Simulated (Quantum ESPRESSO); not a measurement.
# N₂: infrared and Raman lines

N₂ in the tetragonal space group P4₂/mnm; a = 3.707 Å and c = 4.962 Å. Zone-centre modes computed with LDA in Quantum ESPRESSO (a plane-wave cutoff of 1143 eV and 8 × 8 × 4 k-points), at the computed lattice constants. Each line is drawn with a width of 8 cm⁻¹, chosen for the plot; the lines are those of transverse modes, and the longitudinal ones of polar modes lie higher.

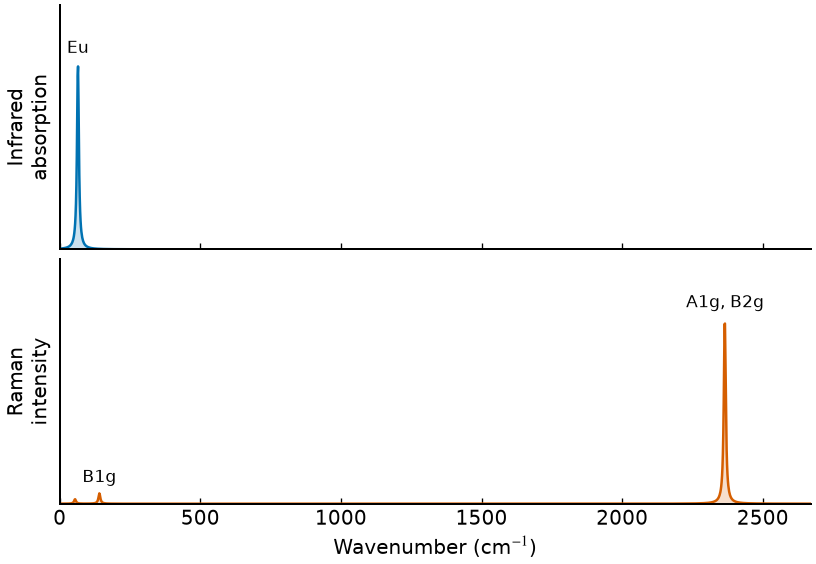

The primitive cell has four atoms, so there are 9 optical modes at the zone centre; they fall on seven frequencies. Only the Eu mode at 64.9 cm⁻¹ shows in the infrared spectrum. The strongest Raman line is the A1g one at 2364.6 cm⁻¹. The crystal has a centre of inversion, so no mode shows in both spectra. The modes at 117 and 149 cm⁻¹ have next to no strength in either spectrum.

| frequency (cm⁻¹) | modes | symmetry | infrared (strongest = 100) | Raman (strongest = 100) |
| --- | --- | --- | --- | --- |
| 54.6 | 2 | Eg | 0 | 2.6 |
| 64.9 | 2 | Eu | 100 | 0 |
| 116.9 | 1 | B1u | 0 | 0 |
| 141.2 | 1 | B1g | 0 | 6.1 |
| 149.0 | 1 | A2g | 0 | 0 |
| 2364.6 | 1 | A1g | 0 | 100 |
| 2367.3 | 1 | B2g | 0 | 12 |

The run says nothing on whether this crystal structure is the stable one.

Measured cost of this study's runs, whether or not they are used above (LDA, N, 4 atoms, k-mesh 8×8×4, cutoff 84 Ry), on shared hosts:

| program | run | hardware | wall time |
| --- | --- | --- | --- |
| Quantum ESPRESSO's pw.x | SCF | 4 MPI ranks of Arm Neoverse V1 | 17 s |
| Quantum ESPRESSO's ph.x | phonons by linear response | 4 MPI ranks of Arm Neoverse V1 | 21 min |
| Quantum ESPRESSO's dynmat.x | zone-centre modes, IR and Raman | 1 thread of Arm Neoverse V1 | 0.47 s |

Each time is that of one step. Some steps read the files of earlier runs, which need not all be listed here.

[This study's Quantum ESPRESSO runs used a patched development version (8.0dev).]
